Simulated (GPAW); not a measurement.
# LiH: how losses change with momentum transfer

LiH (space group Fm3̄m, No. 225), a = 4.074 Å. GPAW computed the loss function with PBE in the random-phase approximation, with local fields, on 15 × 15 × 15 k-points and with Lorentzian lines of 0.30 eV full width. Each curve belongs to one momentum that the fast electron hands over, and is widened by a Gaussian of 0.8 eV, much as a spectrometer would do.

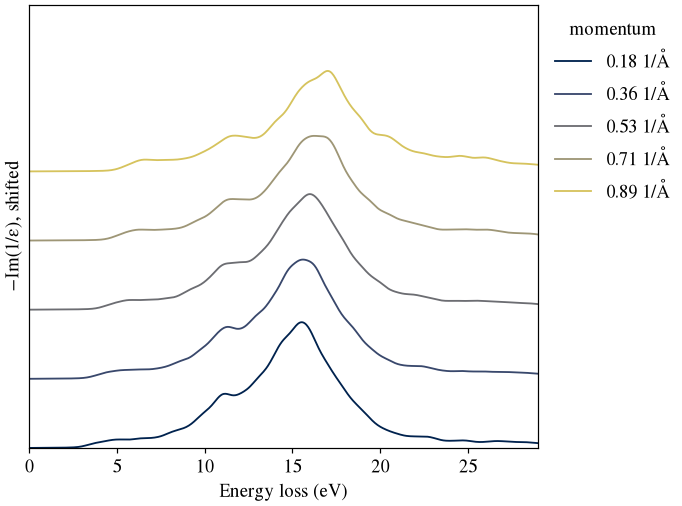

| momentum (1/Å) | highest point (eV) | its height |
| --- | --- | --- |
| 0.18 | 15.6 | 2.19 |
| 0.36 | 15.6 | 2.08 |
| 0.53 | 16.0 | 2.02 |
| 0.71 | 16.2 | 1.83 |
| 0.89 | 17.0 | 1.75 |

The highest point moves up with momentum, from 15.6 to 17.0 eV. Its height falls with each step. The momentum points along a body diagonal of the cube.

The run also holds a curve at 1.07 1/Å, not shown here. Small ripples in the curves can come from the mesh. PBE's too small a gap and the missing excitons shift and reshape the losses near the onset.

Measured cost of this study's runs, whether or not they are used above (GPAW, PBE, LiH, 2 atoms, cutoff 500 eV), all on 1 thread of Arm Neoverse V1, shared host:

| run | k-mesh | local-field cutoff | wall time |
| --- | --- | --- | --- |
| SCF | 9×9×9 | – | 3 s |
| states at fixed density | 15×15×15 | – | 17 s |
| loss spectrum | 15×15×15 | 50 eV | 20 s |

Each time is that of one step. Some steps read the files of earlier runs, which need not all be listed here.
